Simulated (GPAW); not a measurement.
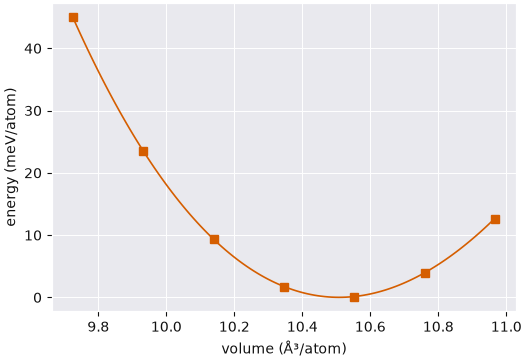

The picture above shows the energy against volume for SiC, space group F-43m (No. 216).

Structure:
```yaml
crystal:
  lattice:
    - [0.00000, 2.17900, 2.17900]
    - [2.17900, 0.00000, 2.17900]
    - [2.17900, 2.17900, 0.00000]
  atoms:
    - { symbol: Si, position: [0.00000, 0.00000, 0.00000] }
    - { symbol: C, position: [0.75000, 0.75000, 0.75000] }
```

Computed with GPAW 26.7.0: PAW DFT in plane waves, on a grid or in atomic orbitals, no spin polarisation; energies at scaled volumes of the given cell, shape and fractions fixed, counted from the fit's minimum, third-order Birch-Murnaghan fit. Level: revPBE with D3.

- k mesh: 10×10×10
- occupations: Fermi–Dirac
- smearing width: 0.05 eV
- potentials: GPAW PAW data sets (gpaw data 1.2.1)
- wave cutoff: 800 eV
- program settings: basis pw

From this curve and the settings, what does the calculation give for the pressure at the same points?

The pressure falls from 19.35 GPa at volume 9.73 Å³/atom to −8.78 GPa at 10.97 Å³/atom, and changes sign near 10.50 Å³/atom.

| volume (Å³/atom) | pressure (GPa) |
| --- | --- |
| 9.73 | 19.35 |
| 9.93 | 13.47 |
| 10.14 | 8.12 |
| 10.35 | 3.27 |
| 10.55 | −1.15 |
| 10.76 | −5.15 |
| 10.97 | −8.78 |

Time and hardware: the revPBE+D3 equation of state behind this (2 atoms in its input) took 61 s (wall time) on one thread of Intel Xeon Platinum 8488C (Sapphire Rapids). The host was shared with other jobs, which can slow a run.
